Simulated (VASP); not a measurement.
# How the atoms of TiClO vibrate

TiClO, orthorhombic, space group Pmmn (No. 59), a = 3.212 Å, b = 3.974 Å and c = 7.819 Å. Drawn is one of the zone-centre modes. The arrows give direction and relative size of each atom's displacement. Modes computed with PBEsol in VASP, at the computed lattice constants.

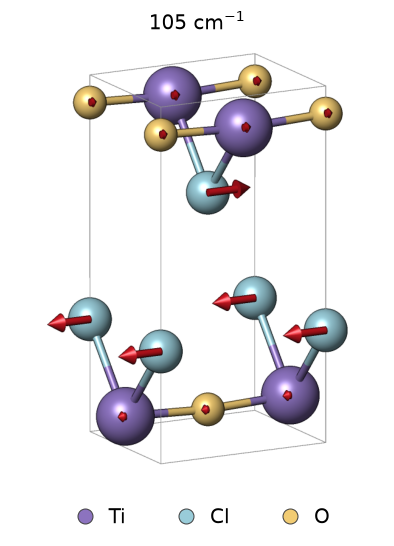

The mode at 105 cm⁻¹: Cl has 95 % of the kinetic energy.

Its layers are held together partly by dispersion forces, which PBEsol leaves out, so spacings and soft modes between them are uncertain.

The run (VASP, DFPT phonons, PBEsol, TiClO, 6 atoms, k-mesh 10×10×6, cutoff 520 eV) took 20 min on 4 MPI ranks of Intel Xeon 6975P-C (Granite Rapids), shared host.
